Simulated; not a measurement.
# EuAl4: relaxing cell and atoms

The task, for EuAl4: one run (relaxing cell and atoms).

Computed with an electronic-structure code (DFT PBE, scalar-relativistic, plane waves, PAW, unless a step's input says otherwise).

**Experimental background.**

EuAl₄ is a tetragonal metal of the BaAl₄ type (space group I4/mmm) that develops a charge density wave on cooling and orders antiferromagnetically at lower temperature. The measurements below were made on crystals grown from aluminium flux, or on powder ground from them.

Single-crystal X-ray diffraction at 188 K gave a = 4.4113 ± 0.0009 Å, c = 11.204 ± 0.003 Å and a cell volume of 218.02 ± 0.11 Å³ [1]. Synchrotron diffraction on a single crystal at 293 K gave a = 4.412 ± 0.001 Å and c = 11.189 ± 0.005 Å [3]. Rietveld refinement of room-temperature powder data, with about 3 wt% aluminium metal present, gave a = 4.3986 ± 0.0001 Å and c = 11.1740 ± 0.0004 Å [2]. The spread, about 0.013 Å in a and 0.030 Å in c, exceeds the quoted uncertainties. Ordinary thermal expansion does not explain it, since the two room-temperature values of a already differ by this amount and the longest c belongs to the coldest sample.

A small, broad jump in the specific heat places the charge-density-wave transition at 145 K [5]; other work puts it a few kelvin lower [3, 4]. The undistorted I4/mmm cell therefore describes the phase above this transition, not the ground state.

At 400 K, inelastic X-ray scattering shows a transverse acoustic branch rising from the (0,3,1) Bragg peak to about 5 meV at the zone boundary [3].

The Néel temperature is 15.2 K from specific heat [1], and 15.4 K is given elsewhere as the onset of magnetic order [2]. Four successive transitions occur in zero field, and the near identity of zero-field-cooled and field-cooled susceptibilities is taken as confirming their antiferromagnetic character [4]. Dilatometry along a shows large peaks at 12.3 K and 10.1 K, indicating first-order transitions, whereas the two upper transitions appear as steps that suggest second order [2].

Neutron diffraction results quoted from earlier work give propagation vectors (q,q,0) and (q,−q,0) with q = 0.086 ± 0.004 at 13.5 K, and (q,0,0) with q = 0.194 ± 0.005 at 4.3 K, in reciprocal lattice units [2].

The field-saturated moment is 7 μB per Eu at 1.8 K [1] and about 6.8 μB at 2 K for fields along c or in the ab-plane [4]; both agree with Eu²⁺ (J = 7/2). A Curie–Weiss fit above 20 K yields an effective paramagnetic moment of about 7.77 μB, close to the free-ion value [4].

Sources

[1] "Charge density wave behavior and order-disorder in the antiferromagnetic metallic series Eu(Ga_1-xAl_x)_4" (2018, arXiv:1804.02076)
[2] "Thermodynamic insights into the intricate magnetic phase diagram of EuAl$_{4}$" (2022, arXiv:2204.02319)
[3] "Phonon softening and atomic modulations in EuAl$_4$" (2024, arXiv:2402.15397)
[4] "Anomalous Hall resistivity and possible topological Hall effect in the EuAl$_4$ antiferromagnet" (2020, arXiv:2012.06088)
[5] "Orthorhombic charge density wave on the tetragonal lattice of EuAl4" (2022, arXiv:2202.10282)

Compared below:

From “Thermodynamic insights into the intricate magnetic phase diagram of EuAl4”, 2022, arxiv:2204.02319, for a powder of EuAl4 at 300 K: lattice constant a 4.3986 ± 0.00012 Å; lattice constant c 11.174 ± 0.0004 Å.

The runs below are set against these values where they give the same quantity.

### 1 Starting point

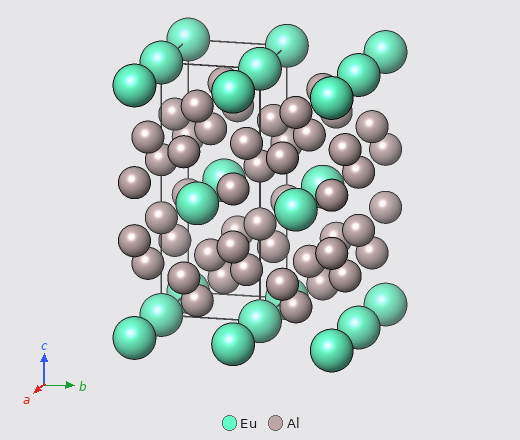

Start, viewed slightly off an axis; europium green, aluminium light grey. 2×2×1 cells are drawn. Atoms on the faces are drawn again on the opposite ones. The cell drawn here is the conventional one, which holds 2 of the cells typed in the input.

As a file:

```
Eu Al
1.0
    -2.20500    2.20500    5.60000
     2.20500   -2.20500    5.60000
     2.20500    2.20500   -5.60000
Eu Al
1 4
Cartesian
  0.0000 0.0000 0.0000
  0.0000 2.2050 2.8000
  2.2050 0.0000 2.8000
  0.0000 0.0000 4.3120
  0.0000 0.0000 6.8880
```

### 2 Relaxing cell and atoms: EuAl4, moments +

input.yaml

```yaml
crystal:
  lattice:
    - [-2.205, 2.205, 5.6]
    - [2.205, -2.205, 5.6]
    - [2.205, 2.205, -5.6]
  atoms:
    - { symbol: Eu, position: [0.0, 0.0, 0.0], spin: 7.0 }
    - { symbol: Al, position: [0.75, 0.25, 0.5] }
    - { symbol: Al, position: [0.25, 0.75, 0.5] }
    - { symbol: Al, position: [0.385, 0.385, 0.0] }
    - { symbol: Al, position: [0.615, 0.615, 0.0] }
magnetization:
  spin_polarized: true
scf:
  occupations: { method: gaussian, width: 0.05 }
output:
  forces: true
  stress: true
  eigenvalues: true
  populations: true
  write_density: true
  write_potential: true
  elf: true
  volumetric_format: npy
kpoints:
  mp_grid: { grid: [14, 14, 14] }
hamiltonian:
  xc: pbe
relax:
  f_tol: 0.005
  max_steps: 60
  cell: { stress_tol: 0.03 }
```

The run is started by

```console
dft run input.yaml --threads 4 --pin off --max-ram 8192MiB --backend cpu --events-out ev --progress --plain --runs-dir out
```

Output:

```text
Warning: RAYON_NUM_THREADS=4 ignored (pool sized by the plan → 4); use --threads N
Eu: projections on atomic orbitals take those of the free atom [Kr 4d10] 4f7 5s2 5p6 5d0 6s2, of charge +0.00 (hamiltonian.pseudopotentials.projection_atoms); the dataset's partial waves leave at most 1.0e-3 of an orbital's norm unspanned inside its sphere
Engine: dft, x86_64-unknown-linux-gnu
Pseudopotentials: kind: paw
Pseudopotential: Eu, paw, valence charge 17, recommended cutoff 420 eV (normal), Eu.paw
Pseudopotential: Al, paw, valence charge 3, recommended cutoff 420 eV (normal), Al.paw
Functional definition: PBE
  parameter kappa = 0.804
  parameter beta = 0.06672455060314922
  exchange = pbe_x(kappa = kappa, mu = beta*pi^2/3)
  correlation = pbe_c(beta = beta)
Crystal: 5 atoms, lattice volume = 108.909 Å³
Basis set: ecut = 420 eV, 2123 PW (Γ), exchange–correlation on 90×90×90 points (8 copies of the dense FFT grid, shifted against one another)
Bands: 23, of which v1, the nominal top of the filled ones, is band 15 counted from 1 (14 counted from 0)
Symmetry: 16 space group operations
Space group: I4/mmm (ITA 139), of the structure as read, at distance tolerance 4.8e-5 Å
Magnetic group: BNS 139.531 (UNI 1191), of the structure as read, at distance tolerance 4.8e-5 Å
k-points: 244 of 2744
Non-local potential: Eu, projectors of the file, l = 0: 3, l = 1: 2, l = 2: 2, l = 3: 3
Non-local potential: Al, projectors of the file, l = 0: 2, l = 1: 2, l = 2: 1
PAW form: soft (Blöchl's): semilocal exchange-correlation on the pseudo side does not see the compensation charge
PAW one-centre angular grid: Eu, 590 points (default); XC on 64 Gauss nodes
PAW one-centre angular grid: Al, 110 points (default); XC on 64 Gauss nodes
Initial density: superposition of atomic densities (chi_scale 0.1, normalization cell)
Starting moments: Σ|m| = 7 μB on 1 of 5 sites
Initial wavefunctions: pseudopotential atomic-orbital guess
Functional: x = pbe(κ = 0.804, μ = 0.2195149727645171), c = pbe(β = 0.06672455060314922)
iter 1 solved again at ethr=2.12e-3 eV; its pass at ethr=3.10e-3 eV (dr2=6.14e-1 eV) is discarded
SCF iter   1: F=—  HF=-10917.272314 eV  |F-HF|=—  |Δ(HF+E_count)|=         —  Δρ=2.36e-2 (↑2.36e-2 ↓1.63e-2)  dr2=6.15e-1  dr2_m=2.76e-1  M=6.786 μB ∫|m|=6.924 μB  β_m=0.30  ethr=2.12e-3  ⟨swp⟩=1.0  Hψ=75218  notcnv=0
Mixer restart at iter 1: flushing history
preconditioner: auto → Kerker (q_TF=auto, 2.188 Å⁻¹)  [metal: Δε(μ)=0.001 eV  Ē_g=5.547 eV  σ=0.050 eV  W_gap=0.01  n_scr=14 (ndim 8)  ℏωp=16.3 eV  f_vac=0.000  D(μ)=3.20/eV (n_scr^D=32)]
spin=Collinear: Kerker preconditioning applied to the charge; magnetization (m = ρ↑ − ρ↓) channel mixes plain (no charge-response kernel on spin).
SCF iter   2: F=—  HF=-10917.437115 eV  |F-HF|=—  |Δ(HF+E_count)|=   1.65e-1  Δρ=1.67e-2 (↑1.67e-2 ↓1.22e-2)  dr2=3.64e-1  dr2_m=1.34e-1  M=6.795 μB ∫|m|=6.949 μB  β_m=0.61  ethr=2.12e-3  ⟨swp⟩=2.4  Hψ=16982  notcnv=0  defer=1
SCF iter   3: F=—  HF=-10917.726967 eV  |F-HF|=—  |Δ(HF+E_count)|=   2.90e-1  Δρ=1.09e-2 (↑1.09e-2 ↓2.53e-3)  dr2=1.21e-1  dr2_m=3.17e-2  M=6.877 μB ∫|m|=7.078 μB  β_m=0.61  ethr=1.26e-3  ⟨swp⟩=3.0  Hψ=22736  notcnv=0  defer=170
SCF iter   4: F=—  HF=-10917.849384 eV  |F-HF|=—  |Δ(HF+E_count)|=   1.22e-1  Δρ=4.87e-3 (↑4.87e-3 ↓1.29e-3)  dr2=4.44e-2  dr2_m=4.56e-3  M=6.900 μB ∫|m|=7.113 μB  β_m=0.80  ethr=4.16e-4  ⟨swp⟩=3.4  Hψ=25339  notcnv=0  defer=278
SCF iter   5: F=—  HF=-10917.926346 eV  |F-HF|=—  |Δ(HF+E_count)|=   7.70e-2  Δρ=1.56e-3 (↑1.56e-3 ↓5.36e-4)  dr2=5.57e-3  dr2_m=5.62e-4  M=6.944 μB ∫|m|=7.161 μB  β_m=0.89  ethr=1.53e-4  ⟨swp⟩=3.6  Hψ=29478  notcnv=0  defer=869
SCF iter   6: F=—  HF=-10917.927639 eV  |F-HF|=—  |Δ(HF+E_count)|=   1.29e-3  Δρ=2.11e-4 (↑2.11e-4 ↓2.04e-4)  dr2=2.25e-4  dr2_m=8.59e-6  M=6.944 μB ∫|m|=7.159 μB  β_m=0.95  ethr=1.92e-5  ⟨swp⟩=2.4  Hψ=21753  notcnv=0  defer=1053
SCF iter   7: F=—  HF=-10917.927638 eV  |F-HF|=—  |Δ(HF+E_count)|=   9.13e-7  Δρ=9.53e-5 (↑9.53e-5 ↓3.99e-5)  dr2=1.70e-5  dr2_m=1.77e-6  M=6.943 μB ∫|m|=7.156 μB  β_m=0.97  ethr=7.76e-7  ⟨swp⟩=2.2  Hψ=18315  notcnv=0  defer=1053
SCF iter   8: F=—  HF=-10917.928074 eV  |F-HF|=—  |Δ(HF+E_count)|=   4.36e-4  Δρ=5.08e-5 (↑5.08e-5 ↓1.04e-5)  dr2=3.18e-6  dr2_m=6.88e-7  M=6.944 μB ∫|m|=7.157 μB  β_m=0.99  ethr=5.86e-8  ⟨swp⟩=2.0  Hψ=19153  notcnv=0  defer=1060
SCF iter   9: F=—  HF=-10917.928077 eV  |F-HF|=—  |Δ(HF+E_count)|=   3.22e-6  Δρ=1.53e-5 (↑1.53e-5 ↓2.76e-6)  dr2=3.58e-7  dr2_m=5.60e-8  M=6.944 μB ∫|m|=7.157 μB  β_m=0.99  ethr=1.10e-8  ⟨swp⟩=2.0  Hψ=18314  notcnv=0  defer=1056
SCF iter  10: F=—  HF=-10917.928077 eV  |F-HF|=—  |Δ(HF+E_count)|=   2.51e-7  Δρ=9.44e-7 (↑9.44e-7 ↓6.27e-7)  dr2=1.79e-9  dr2_m=2.93e-10  M=6.944 μB ∫|m|=7.157 μB  β_m=1.00  ethr=1.23e-9  ⟨swp⟩=2.0  Hψ=18324  notcnv=0  defer=1056
SCF iter  11: F=-10917.928077 eV  HF=-10917.928077 eV  |F-HF|=4.52e-9  |Δ(HF+E_count)|=   3.19e-9  Δρ=2.07e-6 (↑2.07e-6 ↓2.04e-7)  dr2=4.93e-9  dr2_m=1.09e-9  M=6.944 μB ∫|m|=7.157 μB  ethr=6.19e-12  ⟨swp⟩=11.9  Hψ=79384  notcnv=0
SCF 1 converged in 11 iterations: F = -10917.928077 eV  dr2 = 4.93e-9
relax step   1: F+E_penalty+E_count = -10917.92807745 eV  Δ(F+E_penalty+E_count) = +0.000e0 eV  max|allowed force component| = 5.892e-2 eV/Å  Δτ_max = 0.0000 Å  P = -1.497 GPa  Ω = 108.909 Å³  (11 SCF iters, dr2 threshold 1.00e-7 eV, accepted)
[... 17 lines left out ...]
relax step   2: F+E_penalty+E_count = -10917.94602379 eV  Δ(F+E_penalty+E_count) = -1.795e-2 eV  max|allowed force component| = 2.163e-2 eV/Å  Δτ_max = 0.0118 Å  P = +0.056 GPa  Ω = 105.709 Å³  energy of the carried Pulay correction = +1.235e-3 eV  (8 SCF iters, dr2 threshold 5.00e-7 eV, accepted)
[... 12 lines left out ...]
relax step   3: F+E_penalty+E_count = -10917.94607878 eV  Δ(F+E_penalty+E_count) = -5.498e-5 eV  max|allowed force component| = 1.481e-3 eV/Å  Δτ_max = 0.0021 Å  P = +0.000 GPa  Ω = 105.767 Å³  energy of the carried Pulay correction = +1.212e-3 eV  (7 SCF iters, dr2 threshold 2.92e-8 eV, accepted)
[... 14 lines left out ...]
relax step   4: F+E_penalty+E_count = -10917.94501783 eV  Δ(F+E_penalty+E_count) = +1.061e-3 eV  max|allowed force component| = 1.580e-3 eV/Å  Δτ_max = 0.0000 Å  P = -0.011 GPa  Ω = 105.767 Å³  stress off target by 2.09e-2 GPa  SCF on the basis re-selected at this cell (its energy is not comparable with the rows above)  (9 SCF iters)
basis re-selected at this cell: Δ(F+E_penalty+E_count) = +1.061e-3 eV, ΔP = -0.011 GPa vs the last step (what re-selecting the basis moved, of the pressure what is left beyond the Pulay correction that the steps carried, after the strain that the cell walked since its last selection, with what the two solves' SCF thresholds leave and, on support functions, any second-order correction that the steps lacked; it is no measure of the basis error at this ecutwfc). This SCF's stress stands 2.09e-2 GPa from its target on what of the cell is left free (relax.cell.stress_tol is 3.00e-2 GPa) and its largest allowed force component is 1.58e-3 eV/Å (relax.f_tol is 5.00e-3 eV/Å): within both
SCF converged after 9 iterations
Magnetization: 6.9460 μB (17.9730 up, 11.0270 down)
Absolute magnetization: 7.1592 μB (∫|ρ↑−ρ↓|, with the PAW one-centre terms)
Spin contamination: 0.0700 ħ² per cell (⟨S²⟩ above its minimum at these occupations)
Per-site moments (μB) at R_I (Å): [(6.776735754834924, 1.372525667435062), (-0.018882423990819255, 1.0952935751569137), (-0.018882423990819217, 1.0952935751569137), (-0.00877017996263125, 1.050294962509429), (-0.00877017996263073, 1.050294962509429)]
Free energy (F): -10917.945018 eV
Harris-Foulkes:  -10917.945018 eV  (|F-HF|=3.64e-12)
Internal energy: -10917.942469 eV  (E = F + TS)
E sigma→0 (E₀):  -10917.943743 eV
Entropy (-TS):   -0.002549 eV (-0.510 meV/atom)
Fermi energy:    8.497558 eV
--- Per-component energies (eV) ---
  E_band       = -6.515813
  E_kinetic    = 443.447158
  E_local      = -2466.524030  (includes V_loc(G=0)·N_el)
  E_nonlocal   = 509.020585
  E_hartree    = 1029.360874
  E_xc         = -336.588468
  E_vxc        = -319.173656  (∫ρ·V_xc dr)
  E_paw        = -8254.327614  (= ΣΔE_a)
  E_vpaw       = -232.007557  (= ΣTr[D̂ρ^β])
  E_aug_tail   = -0.000009  (compensation charges beyond the density's cutoff)
  E_ewald      = -1842.330964
  E_smearing   = -0.002549  (= −TS)
  E_closure    = 0.000000  (closes the sum)
  Σ components = -10917.945018   (vs F -10917.945018, Δ=0.00e0)
--- Forces (eV/Å), atoms counted from 1 ---
  atom   1  Eu     0.00000000    -0.00000000     0.00000000
  atom   2  Al    -0.00000000     0.00000000     0.00000000
  atom   3  Al     0.00000000     0.00000000     0.00000000
  atom   4  Al    -0.00000000     0.00000000    -0.00157992
  atom   5  Al     0.00000000    -0.00000000     0.00157992
  max |Σ_I F_I| component: 8.67e-18 eV/Å
--- Stress (GPa, compression-positive) ---
       -0.020870       0.000000       0.000000
        0.000000      -0.020870      -0.000000
       -0.000000       0.000000       0.007558
  P = ⅓ Tr σ = -0.0114 GPa (-0.114 kbar)
--- Band table (eV; the first three rows and the last of 488) ---
  k-point 0 ↑: bands = ["-32.9005", "-11.6905", "-11.6166", "-11.6166", "-1.0964", "3.7422", "3.7572", "6.1252", "6.1252", "7.0802", "7.6265", "7.8272", "7.8272", "8.0210", "8.0210", "8.0262", "8.0294", "8.2840", "8.9753", "9.1687", "9.1687", "10.8664", "11.5535"]
  k-point 1 ↑: bands = ["-32.9002", "-11.6893", "-11.6217", "-11.6207", "-1.0122", "3.7111", "3.8293", "5.5544", "6.0532", "7.3586", "7.6125", "7.7286", "7.9092", "8.0205", "8.0232", "8.0252", "8.0329", "8.4634", "8.6866", "9.1925", "9.4745", "11.0098", "11.9161"]
  k-point 2 ↑: bands = ["-32.8995", "-11.6862", "-11.6354", "-11.6324", "-0.7635", "3.6239", "4.0125", "4.7829", "5.9185", "6.9678", "7.2456", "7.9339", "7.9521", "8.0178", "8.0188", "8.0234", "8.0405", "8.2197", "9.3345", "9.7489", "10.1725", "10.8053", "11.6632"]
  k-point 243 ↓: bands = ["-29.8530", "-9.4419", "-9.3386", "-9.3386", "-0.3857", "1.2629", "6.2679", "6.2679", "6.4652", "7.6302", "8.1676", "9.4146", "9.4146", "10.0572", "10.3724", "11.2957", "11.4597", "11.4597", "11.9844", "12.4091", "12.7808", "12.7808", "12.8185"]
--- Relaxed structure (3 steps of the walk, 3 accepted, 1 SCFs on fresh bases) ---
  F+E_penalty+E_count = -10917.94501783 eV   max|allowed force component| = 1.580e-3 eV/Å   (the final SCF, on the basis selected at the relaxed cell)
  cell:  # Å, volume = 105.7668 Å³
    - [-2.173754006642761, 2.173754006642761, 5.5958804522438035]
    - [2.173754006642761, -2.173754006642761, 5.5958804522438035]
    - [2.173754006642761, 2.173754006642761, -5.5958804522438035]
  atoms:
    - { symbol: Eu, position: [7.744301232039323e-21, 7.744301232039306e-21, -7.369629889236872e-36] }
    - { symbol: Al, position: [0.7499999999999999, 0.24999999999999997, 0.49999999999999994] }
    - { symbol: Al, position: [0.24999999999999997, 0.7499999999999999, 0.49999999999999994] }
    - { symbol: Al, position: [0.38624803425426485, 0.38624803425426485, -9.121835029277015e-36] }
    - { symbol: Al, position: [0.6137519657457351, 0.6137519657457351, -7.901326500279893e-36] }
--- Löwdin populations: 5 sites ---
  site symbol       q [e]    m [muB]
     0     Eu     16.9385     7.0304
     1     Al      2.9125    -0.0301
     2     Al      2.9125    -0.0301
     3     Al      3.0622    -0.0158
     4     Al      3.0622    -0.0158
  spilling = 0.003863 (of n_electrons = 29.000000)
```

Run time: 2.1 min. Hardware: 4 threads of Intel Xeon Platinum 8259CL at 2.50GHz (Skylake/Cascade Lake), shared host; peak memory 1.3 GiB.

The steps of the relaxation:

```csv
step,E - E(step 1) (eV/cell),largest force component (eV/Å),pressure (GPa),volume (Å³)
1,0.0000,0.0589,-1.50,108.91
2,-0.0179,0.0216,0.06,105.71
3,-0.0180,0.0015,0.00,105.77
4,-0.0169,0.0016,-0.01,105.77
```

Step 1 is the start. Step 4 repeats the geometry before it on a plane-wave basis chosen anew for that cell, so its energy need not be comparable with the rows above.

Lengths and angles in the start's conventional setting:

|  | before | after | change |
| --- | --- | --- | --- |
| a (Å) | 4.410 | 4.348 | -1.4 % |
| b (Å) | 4.410 | 4.348 | -1.4 % |
| c (Å) | 11.200 | 11.192 | -0.1 % |
| volume (Å³/atom) | 21.78 | 21.15 | -2.9 % |
| shortest distance (Å) | 2.576 | 2.546 | -1.2 % |
| space group (0.01 Å) | I4/mmm | I4/mmm | same |

Forces and stress were held to the start's 16 operations: a distortion of lower symmetry was not tested.

Per atom:

| atom | moment in the atom's sphere (μB) | Löwdin electrons |
| --- | --- | --- |
| Eu1 | 6.78 | 16.94 |
| Al2 | -0.02 | 2.91 |
| Al3 | -0.02 | 2.91 |
| Al4 | -0.01 | 3.06 |
| Al5 | -0.01 | 3.06 |

Axes a, b and c in the maps are those of this run's conventional cell (a, b, c = 4.348, 4.348, 11.192 Å).

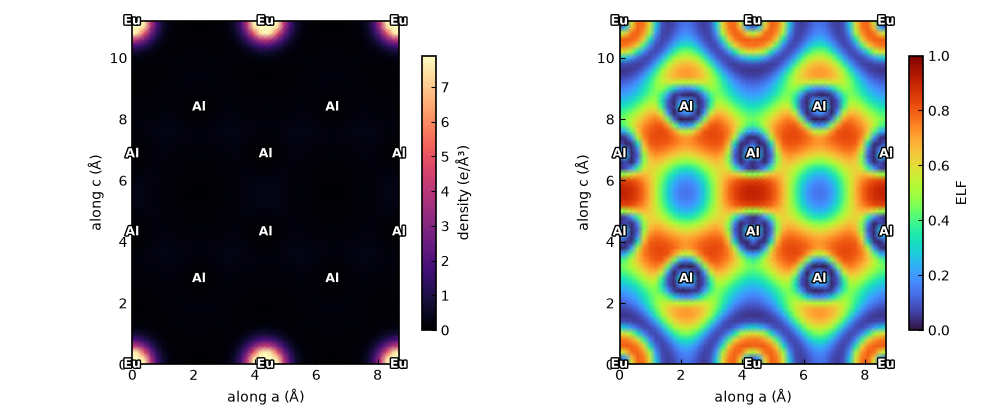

Density (left) and ELF (right) in the ac plane at y = 0.000 (fractional), which holds Eu and Al. Only atoms in the plane are labelled; the density scale stops at 7.91 e/Å³. Both are smooth fields of the valence electrons: close to the nuclei they are not physical.

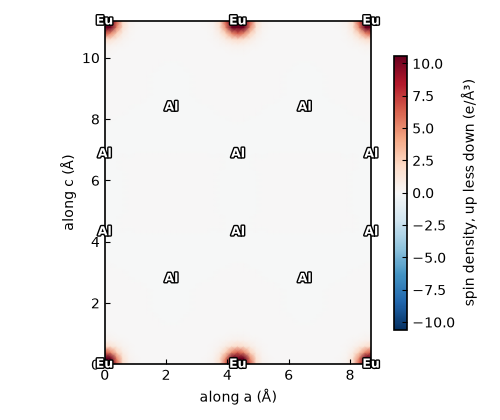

Spin density in the ac plane at y = 0.000 (fractional), which holds Eu and Al.

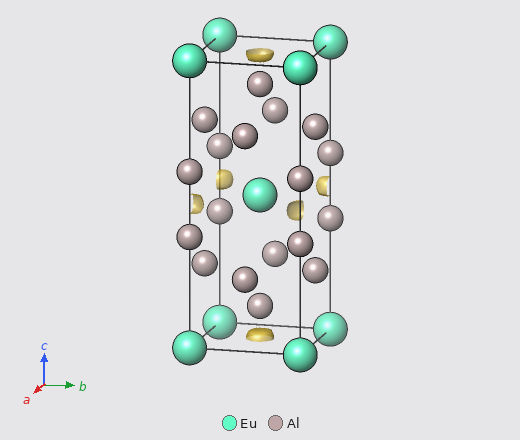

Surface of ELF = 0.85, drawn in one cell.

The highest ELF values outside the cores: 0.91 on the Al–Al line, 1.3 Å from Al.

### 3 Summary of results

```
step  volume (Å³/atom)  pressure (GPa)  energy (eV)  gap on the mesh (eV)  moment (μB/cell)  largest site moment (μB)     time
   2             21.15             0.0   -10917.944                  0.00              6.95                      6.78  2.1 min
```

| quantity | value |
| --- | --- |
| relaxed cell, step 2 (conventional) | a = 4.348 Å, b = 4.348 Å, c = 11.192 Å, α = 90.00°, β = 90.00°, γ = 90.00° |

In words: Measured lattice constant a of EuAl4: 4.3986 Å (300 K; powder; “Thermodynamic insights into the intricate magnetic phase diagram of EuAl4”, 2022, arxiv:2204.02319). This calculation gives 4.348 Å (-1.2 %). Against the measured lattice constant c of EuAl4, 11.174 Å (300 K; powder; “Thermodynamic insights into the intricate magnetic phase diagram of EuAl4”, 2022, arxiv:2204.02319), the calculated 11.192 Å is off by +0.2 %. That is the cell relaxed with PBE, without thermal expansion or zero-point motion. The magnetic state reached may not be the lowest one. Spin-orbit coupling is left out for Eu.
